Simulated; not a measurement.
**Phonon calculation, with input and output: LuTlSe$_{2}$**

System: LuTlSe$_{2}$ (R-3m, 4 atoms in the cell).
Method: DFT, r2SCAN, PAW with the program's default frozen-core files, scalar-relativistic; harmonic phonons by finite displacements, no spin polarisation.

The structure derives from a Materials Project entry. It belongs to a series of runs on one base structure; here: zone-centre phonons by PAW under -2 GPa.

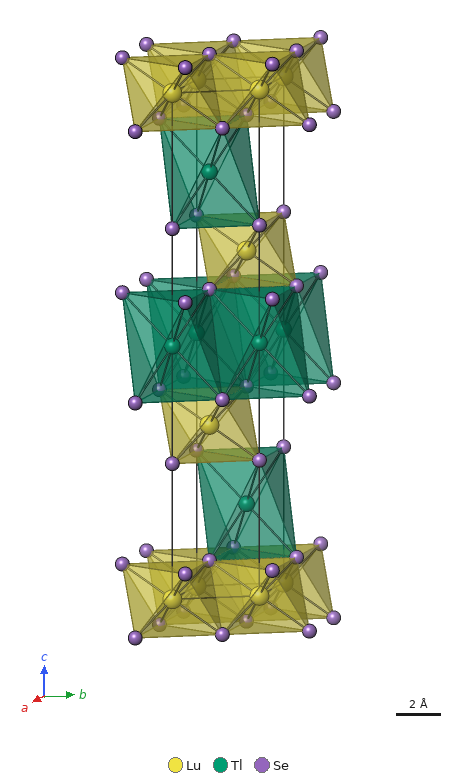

The structure (polyhedral view of the cell 3 times as large as that of the calculation, set on its symmetry axes, seen slightly off an axis; polyhedra are completed across the faces of the cell).

The input:
```yaml
crystal:
  lattice:
    - [2.07535028633, 1.19820404648, 7.88631718354]
    - [-2.07535028633, 1.19820404648, 7.88631718354]
    - [0.0, -2.39640809296, 7.88631718354]
  atoms:
    - { symbol: Lu, position: [0.0, 0.0, 0.0] }
    - { symbol: Tl, position: [0.5, 0.5, 0.5] }
    - { symbol: Se, position: [0.732006876089, 0.732006876089, 0.732006876089] }
    - { symbol: Se, position: [0.267993123911, 0.267993123911, 0.267993123911] }
kpoints:
  mp_grid: { grid: [6, 6, 6] }
scf:
  occupations: { method: fixed }
hamiltonian:
  xc: r2scan
  pseudopotentials: { kind: paw }
phonons:
  supercell: [1, 1, 1]
```

Command:
```bash
dft run input.yaml --threads 1 --pin off --max-ram 3072MiB --backend cpu --events-out ev --progress --plain --runs-dir out
```

Log:
```
Engine: dft, x86_64-unknown-linux-gnu
Pseudopotentials: kind: paw
Pseudopotential: Lu, paw, valence charge 25, recommended cutoff 500 eV (meta_gga), Lu.paw
Pseudopotential: Tl, paw, valence charge 13, recommended cutoff 500 eV (meta_gga), Tl.paw
Pseudopotential: Se, paw, valence charge 16, recommended cutoff 500 eV (meta_gga), Se.paw
Functional definition: r2SCAN
  parameter k0 = 0.174
  parameter k1 = 0.065
  parameter a1 = 4.9479
  exchange = r2scan_x(k0 = k0, k1 = k1, a1 = a1)
  correlation = r2scan_c
Crystal: 4 atoms, lattice volume = 117.665 Å³
Basis set: ecut = 500 eV, 2981 PW (Γ), exchange–correlation on 320×320×320 points (125 copies of the dense FFT grid, shifted against one another)
Bands: 42, of which v1, the nominal top of the filled ones, is band 35 counted from 1 (34 counted from 0)
Symmetry: 12 space group operations
k-points: 32 of 216
Non-local potential: Lu, projectors of the file, l = 0: 3, l = 1: 2, l = 2: 2, l = 3: 3
Non-local potential: Tl, projectors of the file, l = 0: 2, l = 1: 2, l = 2: 2, l = 3: 1
Non-local potential: Se, projectors of the file, l = 0: 2, l = 1: 2, l = 2: 3, l = 3: 1
PAW form: soft (Blöchl's): semilocal exchange-correlation on the pseudo side does not see the compensation charge
PAW frozen core: Lu, regenerated for the run's functional (the file was generated under x = pbe(κ = 0.804, μ = 0.2195149727645171), c = pbe(β = 0.06672455060314922))
PAW frozen core: Tl, regenerated for the run's functional (the file was generated under x = pbe(κ = 0.804, μ = 0.2195149727645171), c = pbe(β = 0.06672455060314922))
PAW frozen core: Se, regenerated for the run's functional (the file was generated under x = pbe(κ = 0.804, μ = 0.2195149727645171), c = pbe(β = 0.06672455060314922))
PAW one-centre angular grid: Lu, 974 points (default); XC on 160 Gauss nodes
PAW one-centre angular grid: Tl, 590 points (default); XC on 160 Gauss nodes
PAW one-centre angular grid: Se, 590 points (default); XC on 160 Gauss nodes
Initial density: superposition of atomic densities (neutral atoms: chi_scale 0, normalization atom), corrected by the library's trained network
Initial wavefunctions: pseudopotential atomic-orbital guess
Functional: x = r2scan, c = r2scan; τ floored in thin density (d = 2e-4 eV/Å³)
SCF iter   1: F=—  HF=-37164.723238 eV  |F-HF|=—  |Δ(HF+E_count)|=         —  Δρ=6.80e-3  dr2=5.19e-2  dr2_τ=2.23e-2  ethr=1.77e-3  ⟨swp⟩=5.0  Hψ=4832  notcnv=0  defer=90
preconditioner: auto → Resta (q_TF=auto, 2.502 Å⁻¹)  ε∞=5.3  [insulator: Δε(μ)=1.400 eV  Ē_g=10.681 eV  n_scr=30 (ndim 8)  ℏωp=22.2 eV  f_vac=0.060  ε∞_Penn≈5.3]
SCF iter   2: F=—  HF=-37164.717691 eV  |F-HF|=—  |Δ(HF+E_count)|=   5.55e-3  Δρ=4.07e-3  dr2=1.82e-2  dr2_τ=3.18e-3  ethr=7.42e-5  ⟨swp⟩=3.8  Hψ=4005  notcnv=0  defer=157
SCF iter   3: F=—  HF=-37164.707459 eV  |F-HF|=—  |Δ(HF+E_count)|=   1.02e-2  Δρ=2.18e-3  dr2=5.90e-3  dr2_τ=2.67e-4  ethr=2.60e-5  ⟨swp⟩=3.8  Hψ=2995  notcnv=0  defer=157
SCF iter   4: F=—  HF=-37164.707026 eV  |F-HF|=—  |Δ(HF+E_count)|=   4.33e-4  Δρ=7.14e-4  dr2=6.40e-4  dr2_τ=3.00e-5  ethr=8.42e-6  ⟨swp⟩=2.0  Hψ=2276  notcnv=0  defer=157
SCF iter   5: F=—  HF=-37164.707132 eV  |F-HF|=—  |Δ(HF+E_count)|=   1.06e-4  Δρ=2.21e-4  dr2=3.71e-5  dr2_τ=3.23e-6  ethr=9.14e-7  ⟨swp⟩=2.0  Hψ=2303  notcnv=0  defer=157
SCF iter   6: F=—  HF=-37164.707154 eV  |F-HF|=—  |Δ(HF+E_count)|=   2.25e-5  Δρ=6.08e-5  dr2=4.08e-6  dr2_τ=2.05e-7  ethr=5.30e-8  ⟨swp⟩=2.0  Hψ=2394  notcnv=0  defer=156
SCF iter   7: F=—  HF=-37164.707239 eV  |F-HF|=—  |Δ(HF+E_count)|=   8.48e-5  Δρ=1.24e-5  dr2=2.29e-7  dr2_τ=9.62e-9  ethr=5.83e-9  ⟨swp⟩=2.0  Hψ=2227  notcnv=0  defer=140
SCF iter   8: F=—  HF=-37164.707239 eV  |F-HF|=—  |Δ(HF+E_count)|=   8.13e-8  Δρ=3.19e-6  dr2=1.84e-8  dr2_τ=5.05e-10  ethr=3.27e-10  ⟨swp⟩=2.0  Hψ=2407  notcnv=0  defer=140
SCF iter   9: F=—  HF=-37164.707239 eV  |F-HF|=—  |Δ(HF+E_count)|=   7.85e-9  Δρ=8.83e-7  dr2=1.44e-9  dr2_τ=3.82e-11  ethr=2.62e-11  ⟨swp⟩=2.0  Hψ=2418  notcnv=0  defer=140
SCF iter  10: F=—  HF=-37164.707239 eV  |F-HF|=—  |Δ(HF+E_count)|=  5.24e-10  Δρ=1.96e-7  dr2=5.70e-11  dr2_τ=9.72e-12  ethr=1.00e-12  ⟨swp⟩=12.0  Hψ=10156  notcnv=0
SCF iter  11: F=-37164.707239 eV  HF=-37164.707239 eV  |F-HF|=1.46e-11  |Δ(HF+E_count)|=  1.46e-11  Δρ=9.92e-8  dr2=1.60e-11  dr2_τ=5.12e-13  ethr=1.00e-12  ⟨swp⟩=5.4  Hψ=5903  notcnv=0
SCF 1 converged in 11 iterations: F = -37164.707239 eV  dr2 = 1.60e-11
  greatest PAW one-centre occupation: 1.000 electrons in one spin orbital (limit 2), on the Se atom at site 3 (counted from 0), in its partial waves of l = 2
Initial density: handed on by an earlier stage of this run
Initial wavefunctions: those handed on with the density
iter 1 solved again at ethr=1.00e-12 eV; its pass at ethr=3.10e-3 eV (dr2=1.27e-11 eV) is discarded
SCF iter   1: F=—  HF=-37164.707239 eV  |F-HF|=—  |Δ(HF+E_count)|=         —  Δρ=1.00e-7  dr2=1.61e-11  dr2_τ=5.43e-13  ethr=1.00e-12  ⟨swp⟩=2.0  Hψ=5055  notcnv=0
preconditioner: auto → Resta (q_TF=auto, 2.502 Å⁻¹)  ε∞=5.5  [insulator: Δε(μ)=1.339 eV  Ē_g=10.468 eV  n_scr=30 (ndim 8)  ℏωp=22.2 eV  f_vac=0.065  ε∞_Penn≈5.5]
SCF iter   2: F=-37164.707239 eV  HF=-37164.707239 eV  |F-HF|=2.18e-11  |Δ(HF+E_count)|=  7.28e-12  Δρ=5.63e-8  dr2=6.58e-12  dr2_τ=1.11e-13  ethr=1.00e-12  ⟨swp⟩=5.0  Hψ=5723  notcnv=0
SCF 2 converged in 2 iterations: F = -37164.707239 eV  dr2 = 6.58e-12
Symmetry: 2 space group operations
k-points: 68 of 216 (time reversal used)
iter 1 solved again at ethr=8.36e-9 eV; its pass at ethr=3.10e-3 eV (dr2=5.85e-6 eV) is discarded
SCF iter   1: F=—  HF=-37164.707221 eV  |F-HF|=—  |Δ(HF+E_count)|=         —  Δρ=5.49e-5  dr2=4.19e-6  dr2_τ=1.77e-7  ethr=8.36e-9  ⟨swp⟩=3.9  Hψ=14129  notcnv=0  defer=335
preconditioner: auto → Resta (q_TF=auto, 2.502 Å⁻¹)  ε∞=5.5  [insulator: Δε(μ)=1.339 eV  Ē_g=10.470 eV  n_scr=30 (ndim 8)  ℏωp=22.2 eV  f_vac=0.064  ε∞_Penn≈5.5]
SCF iter   2: F=—  HF=-37164.707221 eV  |F-HF|=—  |Δ(HF+E_count)|=   9.34e-8  Δρ=3.13e-5  dr2=1.35e-6  dr2_τ=4.08e-8  ethr=5.99e-9  ⟨swp⟩=2.0  Hψ=3276  notcnv=0  defer=335
SCF iter   3: F=—  HF=-37164.707221 eV  |F-HF|=—  |Δ(HF+E_count)|=   3.53e-8  Δρ=6.31e-6  dr2=5.23e-8  dr2_τ=1.43e-9  ethr=1.93e-9  ⟨swp⟩=2.0  Hψ=4293  notcnv=0  defer=335
SCF iter   4: F=—  HF=-37164.707221 eV  |F-HF|=—  |Δ(HF+E_count)|=   2.96e-8  Δρ=4.50e-6  dr2=2.24e-8  dr2_τ=1.76e-9  ethr=7.47e-11  ⟨swp⟩=3.0  Hψ=7074  notcnv=0  defer=335
SCF iter   5: F=—  HF=-37164.707221 eV  |F-HF|=—  |Δ(HF+E_count)|=   9.31e-9  Δρ=1.51e-6  dr2=3.58e-9  dr2_τ=1.48e-10  ethr=3.21e-11  ⟨swp⟩=3.0  Hψ=5624  notcnv=0  defer=335
SCF iter   6: F=—  HF=-37164.707221 eV  |F-HF|=—  |Δ(HF+E_count)|=  1.46e-10  Δρ=6.50e-7  dr2=6.54e-10  dr2_τ=2.06e-11  ethr=5.11e-12  ⟨swp⟩=2.0  Hψ=5086  notcnv=0  defer=335
SCF iter   7: F=—  HF=-37164.707221 eV  |F-HF|=—  |Δ(HF+E_count)|=    0.00e0  Δρ=2.38e-7  dr2=1.05e-10  dr2_τ=3.27e-12  ethr=1.00e-12  ⟨swp⟩=2.1  Hψ=5259  notcnv=0  defer=335
SCF iter   8: F=—  HF=-37164.707221 eV  |F-HF|=—  |Δ(HF+E_count)|=  7.28e-12  Δρ=8.24e-8  dr2=1.11e-11  dr2_τ=4.24e-13  ethr=1.00e-12  ⟨swp⟩=1.0  Hψ=2768  notcnv=0  defer=335
SCF iter   9: F=-37164.707221 eV  HF=-37164.707221 eV  |F-HF|=2.18e-11  |Δ(HF+E_count)|=  2.91e-11  Δρ=2.20e-8  dr2=5.48e-13  dr2_τ=2.62e-14  ethr=1.00e-12  ⟨swp⟩=7.0  Hψ=16151  notcnv=0
SCF 3 converged in 9 iterations: F = -37164.707221 eV  dr2 = 5.48e-13
  greatest PAW one-centre occupation: 1.000 electrons in one spin orbital (limit 2), on the Se atom at site 2 (counted from 0), in its partial waves of l = 2
iter 1 solved again at ethr=1.29e-7 eV; its pass at ethr=3.10e-3 eV (dr2=9.04e-5 eV) is discarded
SCF iter   1: F=—  HF=-37164.707154 eV  |F-HF|=—  |Δ(HF+E_count)|=         —  Δρ=1.88e-5  dr2=6.14e-7  dr2_τ=1.21e-8  ethr=1.29e-7  ⟨swp⟩=3.1  Hψ=10918  notcnv=0  defer=242
SCF iter   2: F=—  HF=-37164.707237 eV  |F-HF|=—  |Δ(HF+E_count)|=   8.23e-5  Δρ=1.15e-5  dr2=2.39e-7  dr2_τ=3.20e-9  ethr=8.77e-10  ⟨swp⟩=2.2  Hψ=4253  notcnv=0  defer=139
SCF iter   3: F=—  HF=-37164.707237 eV  |F-HF|=—  |Δ(HF+E_count)|=   7.14e-9  Δρ=3.49e-6  dr2=1.51e-8  dr2_τ=1.91e-9  ethr=3.42e-10  ⟨swp⟩=2.0  Hψ=4195  notcnv=0  defer=139
SCF iter   4: F=—  HF=-37164.707237 eV  |F-HF|=—  |Δ(HF+E_count)|=  9.31e-10  Δρ=1.38e-6  dr2=2.71e-9  dr2_τ=7.40e-11  ethr=2.15e-11  ⟨swp⟩=2.0  Hψ=5139  notcnv=0  defer=139
SCF iter   5: F=—  HF=-37164.707237 eV  |F-HF|=—  |Δ(HF+E_count)|=   1.54e-9  Δρ=4.84e-7  dr2=4.09e-10  dr2_τ=3.40e-11  ethr=3.88e-12  ⟨swp⟩=2.0  Hψ=5116  notcnv=0  defer=139
SCF iter   6: F=—  HF=-37164.707237 eV  |F-HF|=—  |Δ(HF+E_count)|=  1.16e-10  Δρ=1.88e-7  dr2=5.74e-11  dr2_τ=1.82e-12  ethr=1.00e-12  ⟨swp⟩=3.0  Hψ=5747  notcnv=0  defer=139
SCF iter   7: F=—  HF=-37164.707237 eV  |F-HF|=—  |Δ(HF+E_count)|=  2.18e-11  Δρ=6.01e-8  dr2=6.80e-12  dr2_τ=1.35e-13  ethr=1.00e-12  ⟨swp⟩=1.0  Hψ=2768  notcnv=0  defer=139
SCF iter   8: F=-37164.707237 eV  HF=-37164.707237 eV  |F-HF|=0.00e0  |Δ(HF+E_count)|=    0.00e0  Δρ=3.44e-8  dr2=1.28e-12  dr2_τ=1.15e-13  ethr=1.00e-12  ⟨swp⟩=7.0  Hψ=16709  notcnv=0
SCF 4 converged in 8 iterations: F = -37164.707237 eV  dr2 = 1.28e-12
iter 1 solved again at ethr=4.43e-9 eV; its pass at ethr=3.10e-3 eV (dr2=3.10e-6 eV) is discarded
SCF iter   1: F=—  HF=-37164.707227 eV  |F-HF|=—  |Δ(HF+E_count)|=         —  Δρ=4.19e-5  dr2=2.81e-6  dr2_τ=9.66e-8  ethr=4.43e-9  ⟨swp⟩=3.1  Hψ=13064  notcnv=0  defer=111
preconditioner: auto → Resta (q_TF=auto, 2.502 Å⁻¹)  ε∞=5.5  [insulator: Δε(μ)=1.337 eV  Ē_g=10.470 eV  n_scr=30 (ndim 8)  ℏωp=22.2 eV  f_vac=0.065  ε∞_Penn≈5.5]
SCF iter   2: F=—  HF=-37164.707227 eV  |F-HF|=—  |Δ(HF+E_count)|=   6.46e-8  Δρ=2.44e-5  dr2=9.28e-7  dr2_τ=1.90e-8  ethr=4.01e-9  ⟨swp⟩=2.0  Hψ=3175  notcnv=0  defer=111
SCF iter   3: F=—  HF=-37164.707227 eV  |F-HF|=—  |Δ(HF+E_count)|=   2.86e-9  Δρ=5.52e-6  dr2=3.45e-8  dr2_τ=1.56e-9  ethr=1.33e-9  ⟨swp⟩=2.0  Hψ=4282  notcnv=0  defer=111
SCF iter   4: F=—  HF=-37164.707227 eV  |F-HF|=—  |Δ(HF+E_count)|=   1.27e-8  Δρ=2.22e-6  dr2=6.00e-9  dr2_τ=2.93e-10  ethr=4.92e-11  ⟨swp⟩=2.0  Hψ=5147  notcnv=0  defer=111
SCF iter   5: F=—  HF=-37164.707227 eV  |F-HF|=—  |Δ(HF+E_count)|=   6.90e-9  Δρ=1.83e-6  dr2=3.21e-9  dr2_τ=4.42e-10  ethr=8.57e-12  ⟨swp⟩=3.0  Hψ=5624  notcnv=0  defer=111
SCF iter   6: F=—  HF=-37164.707227 eV  |F-HF|=—  |Δ(HF+E_count)|=   4.75e-9  Δρ=4.85e-7  dr2=2.76e-10  dr2_τ=1.01e-11  ethr=4.58e-12  ⟨swp⟩=3.0  Hψ=6680  notcnv=0  defer=111
SCF iter   7: F=—  HF=-37164.707227 eV  |F-HF|=—  |Δ(HF+E_count)|=  1.02e-10  Δρ=1.50e-7  dr2=3.88e-11  dr2_τ=1.18e-12  ethr=1.00e-12  ⟨swp⟩=2.4  Hψ=5134  notcnv=0  defer=111
SCF iter   8: F=-37164.707227 eV  HF=-37164.707227 eV  |F-HF|=7.28e-12  |Δ(HF+E_count)|=  7.28e-12  Δρ=6.52e-8  dr2=6.10e-12  dr2_τ=2.21e-13  ethr=1.00e-12  ⟨swp⟩=7.5  Hψ=16596  notcnv=0
SCF 5 converged in 8 iterations: F = -37164.707227 eV  dr2 = 6.10e-12
iter 1 solved again at ethr=1.00e-12 eV; its pass at ethr=3.10e-3 eV (dr2=6.60e-10 eV) is discarded
SCF iter   1: F=—  HF=-37164.707227 eV  |F-HF|=—  |Δ(HF+E_count)|=         —  Δρ=1.53e-6  dr2=7.51e-10  dr2_τ=8.91e-10  ethr=1.00e-12  ⟨swp⟩=3.3  Hψ=13209  notcnv=0  defer=92
preconditioner: auto → Resta (q_TF=auto, 2.502 Å⁻¹)  ε∞=5.5  [insulator: Δε(μ)=1.339 eV  Ē_g=10.468 eV  n_scr=30 (ndim 8)  ℏωp=22.2 eV  f_vac=0.064  ε∞_Penn≈5.5]
SCF iter   2: F=—  HF=-37164.707227 eV  |F-HF|=—  |Δ(HF+E_count)|=  5.38e-10  Δρ=8.09e-7  dr2=2.27e-10  dr2_τ=1.42e-11  ethr=1.00e-12  ⟨swp⟩=2.0  Hψ=4558  notcnv=0  defer=92
SCF iter   3: F=—  HF=-37164.707227 eV  |F-HF|=—  |Δ(HF+E_count)|=  1.16e-10  Δρ=1.14e-7  dr2=1.50e-11  dr2_τ=9.42e-12  ethr=1.00e-12  ⟨swp⟩=2.0  Hψ=4739  notcnv=0  defer=92
SCF iter   4: F=-37164.707227 eV  HF=-37164.707227 eV  |F-HF|=0.00e0  |Δ(HF+E_count)|=  1.46e-11  Δρ=5.98e-8  dr2=4.36e-12  dr2_τ=2.26e-12  ethr=1.00e-12  ⟨swp⟩=7.0  Hψ=16314  notcnv=0
SCF 6 converged in 4 iterations: F = -37164.707227 eV  dr2 = 4.36e-12
SCF converged after 2 iterations
Free energy (F): -37164.707239 eV
Harris-Foulkes:  -37164.707239 eV  (|F-HF|=2.18e-11)
Internal energy: -37164.707239 eV  (E = F + TS)
E sigma→0 (E₀):  -37164.707239 eV
Fermi energy:    8.672948 eV
--- Per-component energies (eV) ---
  E_band       = -910.889812
  E_kinetic    = 987.564732
  E_local      = -14849.181739  (includes V_loc(G=0)·N_el)
  E_nonlocal   = -303.979585
  E_hartree    = 6687.250513
  E_xc         = -631.412432
  E_vxc        = -661.866353  (∫ρ·V_xc dr)
  E_paw        = -21421.620294  (= ΣΔE_a)
  E_vpaw       = 503.814536  (= ΣTr[D̂ρ^β])
  E_aug_tail   = -0.000390  (compensation charges beyond the density's cutoff)
  E_vtau       = 38.258068  (kinetic-family band-sum trace: ∫τ·v_τ [+ j·A + Jᵃ·Aᵃ] dr)
  E_ewald      = -7631.515787
  E_core_change = -1.812256  (= ΣΔE_core)
  E_smearing   = -0.000000  (= −TS)
  E_closure    = -0.000000  (closes the sum)
  Σ components = -37164.707239   (vs F -37164.707239, Δ=0.00e0)
--- Forces (eV/Å), atoms counted from 1 ---
  atom   1  Lu     0.00000000     0.00000000     0.00000000
  atom   2  Tl     0.00000000    -0.00000000     0.00000000
  atom   3  Se     0.00000000     0.00000000    -0.00015366
  atom   4  Se     0.00000000    -0.00000000     0.00015366
  max |Σ_I F_I| component: 1.16e-18 eV/Å
--- Band table (eV; the first three rows and the last of 32) ---
  k-point 0: bands = ["-49.3495", "-38.9818", "-38.9818", "-38.9817", "-38.9817", "-38.9808", "-38.9808", "-38.9698", "-38.9698", "-38.9698", "-38.9698", "-19.3938", "-19.3215", "-19.3215", "-4.7376", "-3.9330", "-3.0448", "-3.0448", "-2.9819", "-2.9280", "-2.9280", "1.8742", "3.5239", "3.5239", "3.5267", "3.5510", "3.5631", "3.5631", "3.5844", "6.0762", "6.2439", "6.2439", "6.8134", "7.7735", "7.7735", "11.5810", "11.5810", "11.6131", "12.3208", "14.0627", "14.0627", "14.1399"]
  k-point 1: bands = ["-49.3492", "-38.9819", "-38.9818", "-38.9817", "-38.9817", "-38.9808", "-38.9808", "-38.9698", "-38.9698", "-38.9698", "-38.9697", "-19.3895", "-19.3402", "-19.3255", "-4.5668", "-3.9567", "-3.0451", "-3.0193", "-2.9641", "-2.9322", "-2.9084", "2.1456", "3.5252", "3.5297", "3.5371", "3.5533", "3.5615", "3.5625", "3.5765", "5.4860", "5.7491", "6.2860", "7.2292", "7.4465", "7.4569", "11.2530", "11.7615", "12.0618", "12.4008", "12.6026", "13.2871", "14.7070"]
  k-point 2: bands = ["-49.3485", "-38.9819", "-38.9818", "-38.9816", "-38.9816", "-38.9807", "-38.9807", "-38.9698", "-38.9697", "-38.9697", "-38.9696", "-19.3828", "-19.3755", "-19.3335", "-4.2111", "-3.9760", "-3.0570", "-2.9677", "-2.9404", "-2.9352", "-2.8637", "2.7381", "3.5389", "3.5389", "3.5451", "3.5596", "3.5608", "3.5661", "3.5662", "4.7137", "5.2706", "6.3084", "6.4998", "7.0291", "7.3844", "10.8173", "11.1523", "12.0819", "12.6072", "12.9247", "13.0496", "14.4711"]
  k-point 31: bands = ["-49.3495", "-38.9818", "-38.9818", "-38.9817", "-38.9817", "-38.9808", "-38.9808", "-38.9698", "-38.9698", "-38.9698", "-38.9698", "-19.3938", "-19.3215", "-19.3215", "-4.6578", "-4.0529", "-3.0447", "-3.0447", "-2.9783", "-2.9280", "-2.9280", "2.2461", "3.5242", "3.5242", "3.5509", "3.5631", "3.5631", "3.5844", "3.5911", "4.5491", "6.2158", "6.2158", "7.8306", "7.8306", "8.6729", "11.0088", "11.5549", "11.5549", "12.1884", "13.3465", "13.3465", "13.4564"]
--- Phonons: 4 displaced members + reference (amplitude 0.0025 Å, Σ member SCF iterations 29) ---
  symmetry images taken by strict's conditions (phonons.symmetry_images: auto; settled by no image being taken that strict refuses)
  ASR residual: 4.757e-4 → 0.000e0 eV/Å²; symmetrization residual: 3.111e-4 eV/Å²
  largest component of a force at the reference: 1.5e-4 eV/Å
  ASR residual per site (eV/Å²): 3.70e-4 4.76e-4 1.61e-4 1.61e-4
  Γ frequencies (cm⁻¹): 0.00 0.00 0.00 33.29 33.29 45.36 113.24 113.24 124.24 124.24 154.89 161.09
  density of states and harmonic sums: on the 17×17×17 q-mesh, interpolated from the force constants of a 1×1×1 supercell (no non-analytic term)
  largest difference from the sums on the solved wave vectors: F 7.00e-1 eV, S 9.59e-4 and C_V 2.58e-4 eV/K
  zero-point energy: 0.064260 eV/cell   skipped modes (ω ≤ 0): 3   left out of the sums: 5.09e-5 of the cell's modes: C_V's classical limit lies that fraction below 3 k_B per atom; for a crystal, a wire or a layer, F and S can be off by more, and a phonons.interpolated_qmesh denser along its periods is the remedy for the sampling
```

Key numbers:

- outcome: converged
- space group (tolerance 0.01 Å): R-3m (166)
- electrons treated: 70
- free energy: −37164.7072 eV
- Fermi energy: 8.673 eV
- gap on the k-point mesh: 1.34 eV
- largest force (length of the vector): under 0.001 eV/Å
- hardware: 1 thread of Intel Xeon (Sapphire Rapids), 64 GiB of memory available, shared host
- wall time: 6.3 min
- peak memory: 2.8 GiB

Remarks:

Spin–orbit coupling is left out, which matters for Tl.
